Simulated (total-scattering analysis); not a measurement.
# Pair distribution function of amorphous Ge

Amorphous Ge at 300 K, in a periodic box of 500 atoms; classical molecular dynamics, Tersoff potential (Tersoff, Phys. Rev. B 39, 5566 (1989)). The density is 5.29 g/cm³. All curves are averages over 8.0 ps. How it was made: 500 atoms placed at random at 5.4 g/cm³, melted at 3200 K for 8 ps, cooled at 20 K/ps. So fast a quench leaves no time for crystals. In real amorphous material nearly every atom has four neighbours; what goes beyond that here comes from the fast quench and the potential.

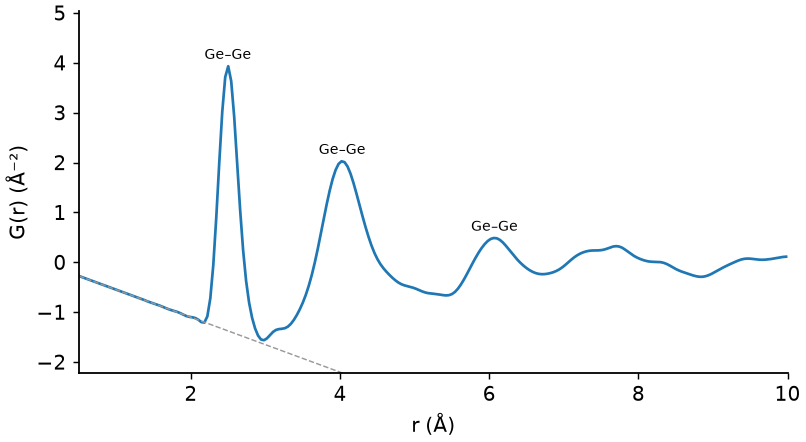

The first peak marks the nearest neighbours, whose g(r) is highest at 2.48 Å; up to the first minimum of g(r), at 2.96 Å, there are 4.2 of them. Further peaks are lower, because the order fades with distance. At small r no two atoms meet, and G(r) follows −4πρ₀r (dashed) with ρ₀ = 0.0438 atoms per Å³. Measured curves are checked by that slope. The curve includes the broadening of a measurement up to Q = 25 Å⁻¹ with a Lorch window.

Unless a measurement is named, the values are calculated.

Measured cost: 2.2 min on 1 thread of Arm Neoverse V1, shared host (LAMMPS, dynamics of 115870 steps in all, Ge, 500 atoms).
